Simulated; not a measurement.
# Charge states of O_P in GaP

O on a P site (O_P) in GaP (F4̄3m), in a supercell of 54 atoms, by r²SCAN. Formation energies are given with chemical potentials of the pure elements. For P that is the P-rich limit. Other conditions shift all charge states alike, by an amount that depends on the compounds of O too. The solid line is the lowest formation energy, dotted lines continue each charge state, and the slope is the charge.

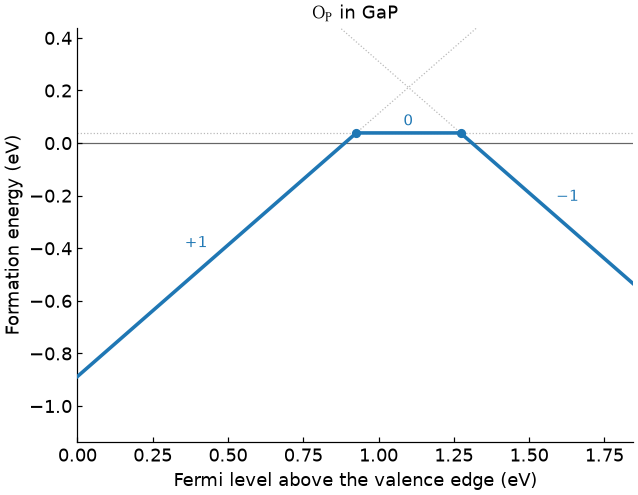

From the valence edge to the conduction edge the lowest charge state goes +1 → 0 → −1. The transition levels are ε(+1/0) = 0.93 eV and ε(0/−1) = 1.27 eV, counted from the valence edge.

| charge state | formation energy at the valence edge (eV) | at the conduction edge (eV) |
| --- | --- | --- |
| +1 | −0.89 | 0.96 |
| 0 | 0.04 | 0.04 |
| −1 | 1.31 | −0.54 |

Charge states from +1 to −1 were run. Charged states carry corrections for the periodic images and the potential's zero, of up to 0.26 eV. The gap is 1.85 eV in r²SCAN, as a rule still less than the measured one. The chemical potential of O is that of the pure element; where a compound with the host's elements holds it more firmly, the true limit is lower, which raises all these energies alike and leaves the levels alone.

Unless a measurement is named, the values are calculated.

Measured cost of this study's runs, whether or not they are used above, on shared hosts:

| run | level | formula | atoms | charge | k-mesh | cutoff | hardware | runs | wall time |
| --- | --- | --- | --- | --- | --- | --- | --- | --- | --- |
| cell relaxation | r2SCAN | GaP | 2 | 0 | 9×9×9 | 500 eV | 1 × NVIDIA GB200 (shared by up to 2 runs) with 32 threads of Arm Neoverse V2 | 1 | 1.7 s |
| SCF | r2SCAN | GaP | 2 | 0 | 9×9×9 | 500 eV | 1 × NVIDIA GB200 (shared by up to 2 runs) with 32 threads of Arm Neoverse V2 | 1 | 1.2 s |
| SCF | r2SCAN | GaP | 54 | 0 | 1×1×1 | 500 eV | 1 × NVIDIA GB200 (shared by up to 2 runs) with 32 threads of Arm Neoverse V2 | 2 | 1.4 to 1.5 s each |
| relaxation of atoms | r2SCAN | Ga27P26O | 54 | -1 | 2×2×2 | 500 eV | 1 × NVIDIA GB200 (shared by up to 2 runs) with 32 threads of Arm Neoverse V2 | 1 | 22 s |
| relaxation of atoms | r2SCAN, spin-polarised | Ga27P26O | 54 | 0 | 2×2×2 | 500 eV | 1 × NVIDIA GB200 (shared by up to 2 runs) with 32 threads of Arm Neoverse V2 | 1 | 20 s |
| relaxation of atoms | r2SCAN | Ga27P26O | 54 | +1 | 2×2×2 | 500 eV | 1 × NVIDIA GB200 (shared by up to 2 runs) with 32 threads of Arm Neoverse V2 | 1 | 10 s |
| relaxation of atoms | r2SCAN | GaP | 2 | 0 | 6×6×6 | 500 eV | 1 × NVIDIA GB200 (shared by up to 2 runs) with 32 threads of Arm Neoverse V2 | 1 | 2.7 s |
| SCF, from a saved state | r2SCAN | Ga27P26O | 54 | -1 | 2×2×2 | 500 eV | 1 × NVIDIA GB200 (shared by up to 2 runs) with 32 threads of Arm Neoverse V2 | 1 | 4.3 s |
| SCF and fields at the nuclei, from a saved state | r2SCAN, spin-polarised | Ga27P26O | 54 | 0 | 2×2×2 | 500 eV | 1 × NVIDIA GB200 (shared by up to 2 runs) with 32 threads of Arm Neoverse V2 | 1 | 7.5 s |
| SCF, from a saved state | r2SCAN | Ga27P26O | 54 | +1 | 2×2×2 | 500 eV | 1 × NVIDIA GB200 (shared by up to 2 runs) with 32 threads of Arm Neoverse V2 | 1 | 4.2 s |
| SCF and bands | r2SCAN | GaP | 2 | 0 | 6×6×6 | 500 eV | 1 × NVIDIA GB200 (shared by up to 2 runs) with 32 threads of Arm Neoverse V2 | 1 | 2.9 s |
| place-levels (post-processing) | r2SCAN | Ga27P26O | 54 | 0 | – | – | 32 threads of Arm Neoverse V2 | 1 | 0.15 s |

Each time is that of one step. Some steps read the files of earlier runs, which need not all be listed here.
